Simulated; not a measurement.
# The vacancy V_Mg in LiMgVO4 (Cmcm) at charge +1, part 2 of 2

Aim: the structure, spin and electronic states of V_Mg in LiMgVO4 (Cmcm) with charge +1. The model is a cell of 56 host atoms with 1 Mg taken out.

Plane-wave PAW DFT, PBEsol; relaxation and single points of a defect supercell at fixed charge in a uniform background.

So far: The starting structure; Relaxing the atoms, PBEsol.

**2. Relaxing the atoms, PBEsol (continued)**

Level of this step: plane-wave PAW DFT, PBEsol; relaxation of all atoms of a defect supercell at fixed charge in a uniform background.

Relaxation path:

| step | energy less that of the first step (eV) | largest force component (eV/Å) |
| --- | --- | --- |
| 1 | 0.0000 | 2.5601 |
| 2 | -0.9605 | 2.0072 |
| 3 | -1.4992 | 0.5877 |
| 4 | -1.6304 | 0.2901 |
| 5 | -1.6622 | 0.1067 |
| 6 | -1.6696 | 0.0449 |
| 7 | -1.6706 | 0.0779 |
| 8 | -1.6727 | 0.0485 |
| 9 | -1.6733 | 0.0286 |
| 10 | -1.6739 | 0.0249 |
| 11 | -1.6742 | 0.0153 |

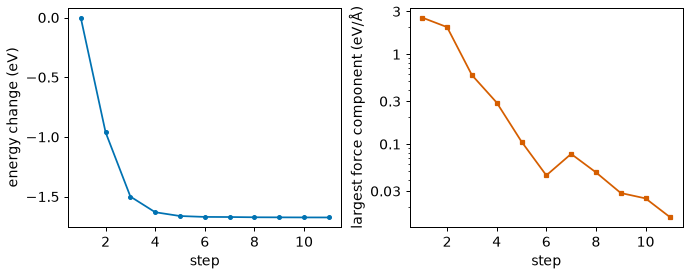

Energy and largest force along the relaxation.

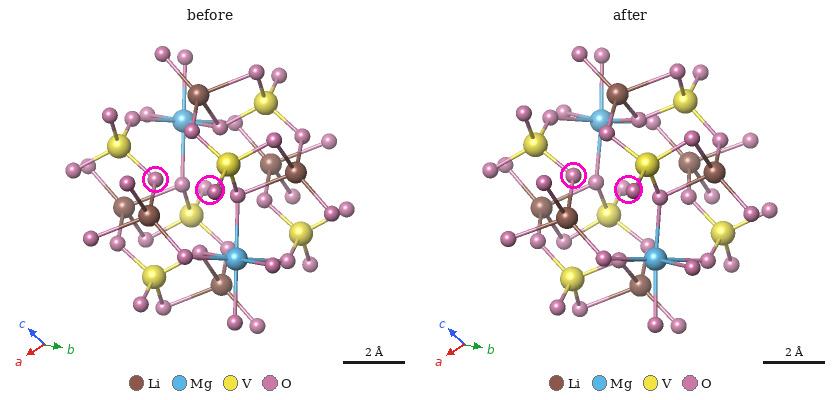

Before and after: the atoms that start within 5 Å of the centre. O25, which moves most, is ringed if it is among them. A ring with no atom in it marks the empty centre.

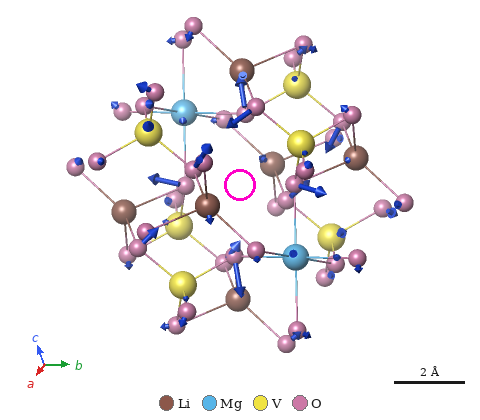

Displacements in the relaxation from the typed sites near the centre, exaggerated, the mean shift taken out; the longest in the cell stands for 0.29 Å. A ring marks the centre wherever it is empty.

The atoms that moved most (Å, from the sites as typed, ahead of the random displacement, the mean shift of all atoms taken out):

| atom | dx | dy | dz | length |
| --- | --- | --- | --- | --- |
| O25 | 0.240 | 0.151 | 0.078 | 0.294 |
| O33 | -0.132 | 0.037 | -0.203 | 0.245 |
| O51 | -0.126 | -0.023 | 0.197 | 0.235 |
| O29 | 0.113 | -0.002 | 0.204 | 0.234 |
| O47 | 0.105 | -0.012 | -0.202 | 0.228 |
| O40 | -0.207 | 0.012 | -0.051 | 0.213 |
| O41 | 0.115 | -0.154 | -0.073 | 0.205 |
| O27 | -0.187 | -0.011 | 0.041 | 0.192 |

The largest force component ends at 0.0153 eV/Å, within the tolerance of 0.02 eV/Å. The energy fell by 1.67 eV, counted from the randomly displaced start.

Neighbours of the ideal centre at the end:

```csv
atom,distance (Å)
O41,2.226
O25,2.235
O47,2.337
O33,2.351
O51,2.354
O29,2.354
Mg9,3.066
Mg12,3.079
```

**3. Single point on the relaxed structure**

The relaxed structure is kept and the sampling changed to a 2×2×2 shifted mesh. This run also reports how far each state near the gap is spread, and the spin density at the nuclei.

The sampling is now a 2×2×2 shifted mesh.

File qp1_M3.point/input.yaml:

```yaml
crystal:
  checkpoint: "../qp1_M3.relax.run"
  host: checkpoint
total_charge: 1
basis:
  ecutwfc: 420
  xc_grid: 2
hamiltonian:
  xc: pbesol
kpoints:
  mp_grid: { grid: [2, 2, 2], shift: [0.5, 0.5, 0.5] }
magnetization:
  spin_polarized: true
  initial_magnetization: 3
  spin_locking: { lock_magnetization: hard }
scf:
  occupations: { method: fermi_dirac, width: 0.01 }
  max_iter: 100
output:
  forces: true
  eigenvalues: true
  charged_corrections:
    epsilon: [3.63, 3.69, 3.6]
    static_epsilon: [12.15, 8.58, 7.38]
    defect_position: [0.25, 0.75, 0.75]
  eigenstates: { localisation: true }
  populations: true
  efg: {}
checkpoint:
  read: "../qp1_M3.relax.run"
  write: "../qp1_M3.point.run"
  compress: false
  write_wavefunctions: false
  write_every: 100000
```

On the command line:

```
> dft run input.yaml --threads 4 --pin off --max-ram 7536MiB --backend cpu --events-out ev --progress --plain --runs-dir out
```

Numbers of over 12 decimals in the logs are rounded to 6 here.

The log of the run:

```text
[...]
crystal.checkpoint: the structure is that of <dir>, a `relax` run, at its step 11: its result, under pbesol at a charge of 1 e; 55 atoms read, 0 with a starting moment; crystal.structure_sha256 for this input is
[...]
Crystal: 55 atoms, lattice volume = 599.453 Å³
Basis set: ecut = 420 eV, 11639 PW (Γ), exchange–correlation on 144×120×144 points (8 copies of the dense FFT grid, shifted against one another)
Bands: 251, of which v1, the nominal top of the filled ones, is band 195 counted from 1 (194 counted from 0)
Symmetry: 1 space group operations
[...]
k-points: 4 of 8 (time reversal used)
[...]
Stability of the state it starts from, as read at its close in the collinear treatment: not read negative (Ritz values of 1 − χ₀K, real part plus size of imaginary part, from 0.89 to 0.96, by its mixing steps under no symmetry); [...]
Starting moments: Σ|m| = 3 μB on 55 of 55 sites; this step starts from the density that it was given
[...]
iter 1 solved again at ethr=3.25e-6 eV; its pass at ethr=3.10e-3 eV (dr2=1.26e-2 eV) is discarded
[...]
SCF iter  14: F=-56094.564430 eV  HF=-56094.564430 eV  |F-HF|=1.17e-9  |Δ(HF+E_count)|=   2.02e-9  Δρ=6.01e-7 (↑4.74e-7 ↓6.01e-7)  dr2=7.57e-9  dr2_m=5.52e-10  M=3.000 μB ∫|m|=3.617 μB  ethr=1.29e-11  ⟨swp⟩=2.0  Hψ=3580  notcnv=0
SCF 1 converged in 14 iterations: F = -56094.564430 eV  dr2 = 7.57e-9
[...]
SCF converged after 14 iterations
[...]
Magnetization: 3.0000 μB (196.0000 up, 193.0000 down)
Absolute magnetization: 3.6197 μB (∫|ρ↑−ρ↓|, with the PAW one-centre terms)
[...]
Per-site moments (μB) at R_I (Å): [(-0.000358257, 0.783855), (-0.000338977, 0.790845), (-0.000901076, 0.788438), [... 52 left out ...]
Free energy (F): -56094.564430 eV
[...]
Internal energy: -56094.562859 eV  (E = F + TS)
E sigma→0 (E₀):  -56094.563644 eV
Entropy (-TS):   -0.001571 eV (-0.029 meV/atom)
Fermi energy:    4.694609 (↑ 6.490640, ↓ 4.694596) eV
[...]
--- Forces (eV/Å), atoms counted from 1 ---
  atom   1  Li     0.00359493     0.00324002     0.00209576
  atom   2  Li    -0.00547858     0.00329942    -0.01033371
  [... 1 atom left out ...]
  atom   4  Li     0.00105832    -0.00446281    -0.00543814
  [... 3 atoms left out ...]
  atom   8  Li    -0.00072024     0.00375841     0.01246135
  atom   9  Mg     0.01260636    -0.00944672    -0.02673779
  [... 2 atoms left out ...]
  atom  12  Mg    -0.01070802     0.00864442     0.02726391
  [... 12 atoms left out ...]
  atom  25  O     -0.01233057    -0.01139027     0.01878864
  [... 3 atoms left out ...]
  atom  29  O     -0.00703358    -0.01502213    -0.00541130
  [... 3 atoms left out ...]
  atom  33  O      0.02582880     0.01755893     0.00751363
  [... 7 atoms left out ...]
  atom  41  O      0.02017526     0.01111002    -0.03221315
  [... 5 atoms left out ...]
  atom  47  O     -0.00120058    -0.00981141    -0.00770760
  [... 3 atoms left out ...]
  atom  51  O      0.00456749     0.02064510     0.01570709
  [... 4 atoms left out ...]
  max |Σ_I F_I| component: 3.98e-5 eV/Å
--- PAW observables at the nuclei: V_zz in 10²¹ V/m², potentials from the cell's mean, atoms counted from 1 ---
  [... 6 lines on atoms farther from the defect left out ...]
  atom   4  Li V_zz =    -0.177143   η = 0.3478   by run symmetry: allowed
            electrostatic potential = -168.949566 V   contact ρ = 93.026486 e/Å³   contact ρ_s (e/Å³): all electrons -0.006561, valence -0.006523
  [... 6 lines on atoms farther from the defect left out ...]
  atom   8  Li V_zz =    -0.174960   η = 0.5033   by run symmetry: allowed
[...]
atom   9  Mg V_zz =    +0.290224   η = 0.3040   by run symmetry: allowed
[...]
atom  12  Mg V_zz =    +0.322926   η = 0.2528   by run symmetry: allowed
[...]
atom  25  O  V_zz =    +9.983032   η = 0.2565   by run symmetry: allowed
[...]
atom  29  O  V_zz =    +2.048020   η = 0.7605   by run symmetry: allowed
[...]
atom  33  O  V_zz =    -1.246894   η = 0.3063   by run symmetry: allowed
[...]
atom  41  O  V_zz =    +9.270924   η = 0.2529   by run symmetry: allowed
[...]
atom  47  O  V_zz =    +1.846293   η = 0.8380   by run symmetry: allowed
[...]
atom  51  O  V_zz =    -1.288015   η = 0.6099   by run symmetry: allowed
[...]
F Makov-Payne    = n/a  (the rows are of the electrons' constant alone; dft place-levels tells what screens the charge)
[...]
--- Band table (eV; the first three rows and the last of 8) ---
[...]
[... further k-points left out ...]
--- Löwdin populations: 55 sites ---
  site symbol       q [e]    m [muB]
     0     Li      2.2887    -0.0018
     1     Li      2.2787    -0.0014
  [... 1 atom left out ...]
     3     Li      2.2820    -0.0029
  [... 3 atoms left out ...]
     7     Li      2.2815    -0.0028
     8     Mg      8.3913    -0.0018
  [... 2 atoms left out ...]
    11     Mg      8.3913    -0.0018
  [... 12 atoms left out ...]
    24      O      6.5027     0.3851
  [... 3 atoms left out ...]
    28      O      6.6815     0.0958
  [... 3 atoms left out ...]
    32      O      6.7043     0.0940
  [... 7 atoms left out ...]
    40      O      6.5038     0.3605
  [... 5 atoms left out ...]
    46      O      6.6893     0.1028
  [... 3 atoms left out ...]
    50      O      6.7088     0.0973
  [... 4 atoms left out ...]
  spilling = 0.005118 (of n_electrons = 389.000000)
```

It took 2.2 min on 4 threads of Arm Neoverse V1, shared host; peak memory 3.3 GiB; 8 min of CPU time.

Reading the cycles: dr2 is the Hartree energy of the density residual (eV), the measure of convergence; HF is the Harris–Foulkes estimate of the energy, which meets the free energy F at convergence.

Under PBEsol at a 2×2×2 shifted mesh the largest force component on this structure is 0.07 eV/Å.

From eigenstates.tsv, first k-point; energies on the run's zero. The participation number counts the atoms that a state is spread over, of 55; bands count from 0.

| spin | band | energy (eV) | occupation | participation | largest share on | share |
| --- | --- | --- | --- | --- | --- | --- |
| down | 187 | 4.352 | 1.00 | 24.2 | O51 | 0.08 |
| down | 188 | 4.385 | 1.00 | 24.3 | O37 | 0.10 |
| down | 189 | 4.486 | 1.00 | 24.5 | O47 | 0.08 |
| down | 190 | 4.545 | 1.00 | 21.4 | O54 | 0.08 |
| down | 191 | 4.606 | 1.00 | 16.1 | O51 | 0.12 |
| down | 192 | 4.633 | 1.00 | 19.9 | O51 | 0.13 |
| down | 193 | 4.836 | 0.00 | 15.6 | O38 | 0.13 |
| down | 194 | 4.987 | 0.00 | 9.6 | O41 | 0.20 |
| down | 195 | 5.205 | 0.00 | 8.7 | O40 | 0.22 |
| down | 196 | 8.375 | 0.00 | 12.0 | V16 | 0.19 |
| down | 197 | 8.453 | 0.00 | 8.7 | V16 | 0.23 |
| up | 190 | 4.285 | 1.00 | 20.4 | O47 | 0.10 |
| up | 191 | 4.334 | 1.00 | 21.2 | O38 | 0.10 |
| up | 192 | 4.391 | 1.00 | 12.6 | O24 | 0.17 |
| up | 193 | 4.504 | 1.00 | 22.1 | O26 | 0.11 |
| up | 194 | 4.565 | 1.00 | 23.0 | O43 | 0.09 |
| up | 195 | 4.609 | 1.00 | 25.6 | O51 | 0.08 |
| up | 196 | 8.376 | 0.00 | 9.9 | V16 | 0.25 |
| up | 197 | 8.405 | 0.00 | 7.2 | V16 | 0.29 |
| up | 198 | 8.470 | 0.00 | 9.9 | V20 | 0.25 |
| up | 199 | 8.510 | 0.00 | 10.1 | V20 | 0.24 |
| up | 200 | 8.530 | 0.00 | 11.6 | V21 | 0.18 |

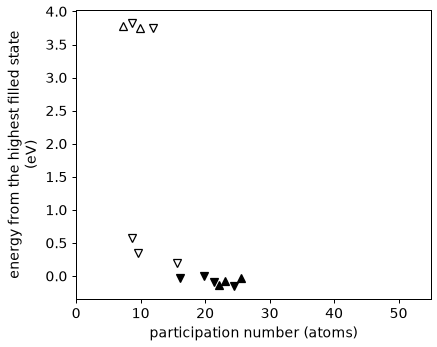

States next to the filling edge at the first k-point: energy against spread. Filled marks are occupied, open marks empty; triangles up and down are the spins.

Under PBEsol at the first k-point of a 2×2×2 shifted mesh, the highest filled state is spin down, spread over 20 of 55 atoms, and the lowest empty one, 0.20 eV above it, is spin down, spread over 16 of 55 atoms.

Valence electrons by atom (Löwdin), nearest atoms first, with the excess over far atoms of the same element, which can also hold differences between inequivalent host sites (the log counts sites from 0):

```
atom  distance from the centre (Å)  electrons  excess
 O41                          2.23      6.504  -0.324
 O25                          2.24      6.503  -0.325
 O47                          2.34      6.689  -0.139
 O33                          2.35      6.704  -0.124
 O51                          2.35      6.709  -0.119
 O29                          2.35      6.682  -0.146
 Mg9                          3.07      8.391  -0.009
Mg12                          3.08      8.391  -0.009
```

The largest moments in the atoms' spheres: O40 0.31, O25 0.30, O41 0.28, O27 0.25, O38 0.13, O24 0.13 μB.

Isotropic hyperfine couplings from the contact spin densities (Fermi contact term with core polarisation, no dipolar part), the largest:

| atom | isotope | distance from the centre (Å) | contact spin density (e/Å³) | A (MHz) |
| --- | --- | --- | --- | --- |
| O40 | 17O | 3.43 | 0.316 | -9.5 |
| V21 | 51V | 3.46 | -0.122 | -7.1 |
| O25 | 17O | 2.24 | 0.223 | -6.7 |
| O27 | 17O | 3.44 | 0.207 | -6.2 |
| V18 | 51V | 3.46 | -0.103 | -6.0 |
| V20 | 51V | 3.48 | -0.0979 | -5.7 |
| V16 | 51V | 3.47 | -0.0872 | -5.1 |
| V17 | 51V | 3.46 | -0.0712 | -4.1 |
| V22 | 51V | 3.48 | -0.0676 | -3.9 |
| O41 | 17O | 2.23 | 0.104 | -3.1 |

From the caveats of place-levels on the PBEsol run of this state at a 2×2×2 shifted mesh, each cut to its opening words:

- charge +1 (3 μB): it parts from the run at its places by a charge that spreads by about 3.2 Å along one vector (1.3 Å or more is wide), by its potential at epsilon [3.63, 3.69, [...]
- charge +1 (3 μB): a band-filling correction moves a carrier to the host's band edge, which changes its energy by -0.205 eV
- charge +1 (3 μB): its alignment with the host at atomic sites is doubtful: the mean over the far sites moves by -0.0832 eV from their farther parts to their nearer, more than [...]

**4. Outcome**

| Quantity | Value |
| --- | --- |
| charge | +1 |
| total moment | 3.00 μB, locked in the input |
| energy gained in the first finished relaxation of this state as set up | 1.67 eV, from the randomly displaced start |
| largest displacement from the ideal sites | 0.29 Å |
| atoms nearest to the centre | O 2.23, O 2.24, O 2.34, O 2.35, O 2.35, O 2.35 Å |
| highest filled state at the first k-point | spin down, spread over 20 of 55 atoms |
| lowest empty state at the first k-point | 0.20 eV above it, spin down, spread over 16 of 55 atoms |
| largest moment in an atom's sphere | 0.31 μB on O40; 2 others come within a tenth of that |

What this shows: At charge +1 the cell relaxes by 1.67 eV from its start (a figure that depends in part on that start) in its first finished relaxation; after the last one (PBEsol) atoms stand up to 0.29 Å from the ideal sites; at the first k-point the highest filled state is spread over 20 of 55 atoms and the lowest empty one lies 0.20 eV above it. place-levels (PBEsol) holds charge +1 at 3 μB (lowest) and 1 μB (0.00 eV over the lowest), and puts (+1/0) at 0.00 eV (with band filling) above the valence top, with a gap of 3.41 eV. The energy fell by 1.674 eV from the randomly displaced start; against the sites as typed, O25 ends farthest off, by 0.29 Å, once the mean shift is taken out. Against a neutral run at the same places, place-levels reads the difference in charge as wide (3.19 Å where it is widest against the cell, wide from 1.30 Å); the carrier so read can be that of either run. Under PBEsol at a 2×2×2 shifted mesh, the place-levels run that reads this state adds a band-filling term of -0.21 eV, which it does where it finds carriers beyond a band edge of the host. Under PBEsol the spin or a carrier reads as spread out; as far as it is, those hyperfine couplings shrink as the cell grows and aren't those of a centre alone. Keep in mind: the images are only 8.4 Å apart; PBEsol makes the gap too small and tends to spread out bound carriers.

[Logs are printed without paths, hosts, clocks, repeated set-up lines and the standing remarks that a program may print on its own settings, such as how far it seeks lower states.]

[Hosts, paths, dates, database ids (printed as entryN), source tags and the programs' standing remarks are cut or masked in the printed files.]

[A defect's name tells the site on which it was built; relaxed atoms can leave that site.]

[For some hosts the program warned that the k-mesh of the response run may be too coarse for force constants and the static dielectric constant; such warnings are not shown here.]
